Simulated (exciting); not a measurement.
Two BSE runs for the F K edge of RbMgF3, space group Pm-3m. Run A: exciting, all-electron LAPW+lo, LDA, exchange and screened direct term (singlet BSE), 4×4×4 shifted k points, 30 conduction bands, |G+q| up to 3 bohr⁻¹, full RPA screening with nempty = 55, Lorentzian half width 0.45 eV. Run B has a fault in its input.

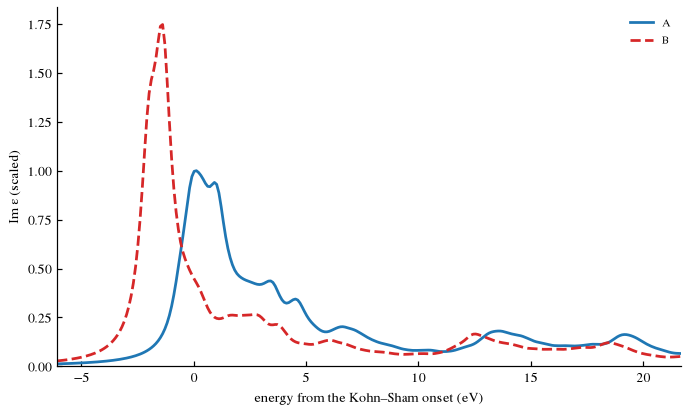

Energy from the Kohn–Sham onset, core level to the lowest empty state found on the meshes used; one zero for both, scaled to A's maximum.

**Question.** What most likely went wrong in run B?

Far too few empty states in the screening (empty states in the screening from 55 to 3). Against run A the r.m.s. difference is 112 %. Moving the earlier curve by -2.0 eV leaves 41 %. The highest maximum lies at -1.4 eV (1.75), against 0.1 eV (1.00). The first bright state moves from -0.62 to -2.00 eV. Too few states underscreen, so the attraction is too strong. Other settings could leave a like mark; this is the change that was made.

Run times and hardware (exciting, LDA, LAPW, RbMgF3, 5 atoms, k-mesh 4×4×4), all on 2 MPI ranks of Intel Xeon at 2.50GHz (Skylake/Cascade Lake), shared host:

| run | empty bands | wall time |
| --- | --- | --- |
| SCF | – | 1.8 min |
| core-level BSE | 30 | 61 min |
| core-level BSE, from stored matrix elements (altered settings) | 30 | 30 min |

Each time is that of one step. Some steps read the files of earlier runs, which need not all be listed here.

[Hosts, paths, dates, database ids (printed as entryN), source tags and the programs' standing remarks are cut or masked in the printed files.]
